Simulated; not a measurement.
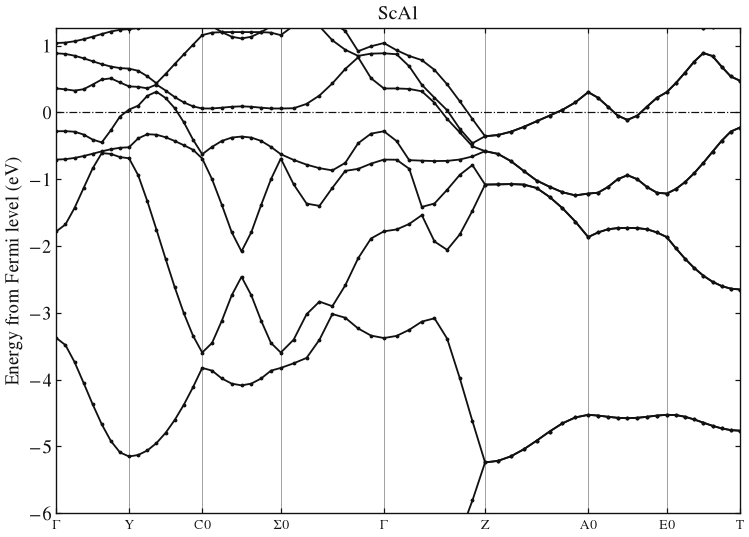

Source: calculation with the program.

Band structure. Energies are counted from the Fermi level. The path runs straight from each named point to the next.

Input of the run:

```
crystal:
  lattice:
    - [2.163399, -5.250219, 0.0]
    - [2.163399, 5.250219, 0.0]
    - [0.0, 0.0, 3.771292]
  atoms:
    - { symbol: Sc, position: [0.864681, 0.135319, 0.75] }
    - { symbol: Sc, position: [0.135319, 0.864681, 0.25] }
    - { symbol: Al, position: [0.584505, 0.415495, 0.75] }
    - { symbol: Al, position: [0.415495, 0.584505, 0.25] }
kpoints:
  mp_grid: { grid: [10, 10, 11] }
  band_path:
    path:
      - [0.0, 0.0, 0.0]
      - [-0.5, 0.5, 0.0]
      - [-0.292448116, 0.707551884, 0.0]
      - [0.292448116, 0.292448116, 0.0]
      - [0.0, 0.0, 0.0]
      - [0.0, 0.0, 0.5]
      - [0.292448116, 0.292448116, 0.5]
      - [-0.292448116, 0.707551884, 0.5]
      - [-0.5, 0.5, 0.5]
    npoints: 8
scf:
  occupations: { method: fermi_dirac, width: 0.05 }
hamiltonian:
  xc: pbesol
  pseudopotentials: { kind: all_electron, datasets: crystal }
output:
  forces: true
  stress: true
  eigenvalues: true
  efg: { contact_densities: true }
```

### Does this material conduct, going by its bands?

A metal: 4 bands cross the Fermi level along this path.

### Which levels at C0 lie nearest to the Fermi level?

At C0 the nearest levels lie 0.63 eV below and 0.06 eV above the Fermi level.

Run time: the run behind this (4 atoms in its input) took 47 s (wall time) on one thread (processor not recorded). The program was a development build.
